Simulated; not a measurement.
# Electronic density of states of Au

Gold (Au) in the cubic space group Fm3̄m, with a = 4.158 Å. Computed with PBE and spin–orbit coupling (a plane-wave cutoff of 420 eV and 18 × 18 × 18 k-points); the density of states was taken on 30 × 30 × 30 k-points. The curves are smoothed (Gaussian, σ = 0.14 eV). Zero is the Fermi level. Much of the empty weight without a curve is what the projection leaves unassigned; the run counts them as Au 6p, though other empty shells have a part in them.

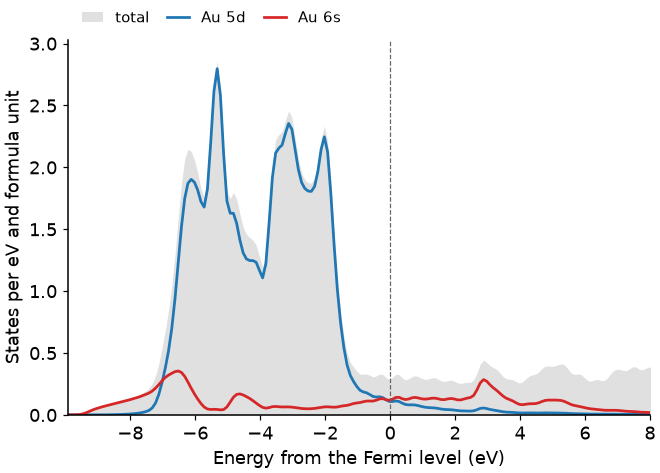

At the Fermi level the density of states is 0.29 states per eV and formula unit, a mix of Au 6s (42 %) and Au 5d (38 %). That is read off the smoothed curve; the run's unsmoothed value, 0.23, hangs more on the mesh. Between −9.3 and 0 eV lie 9.7 filled Au 5d states per atom, on average at −4.0 eV. The tallest filled peak in the plot stands near −5.3 eV and is nearly all Au 5d (98 %).

Run time: 9.3 s on 4 threads of Intel Xeon 6975P-C (Granite Rapids), shared host (SCF and DOS, PBE, spin-orbit, Au, 1 atom, k-mesh 18×18×18, cutoff 420 eV, dense mesh 30×30×30).
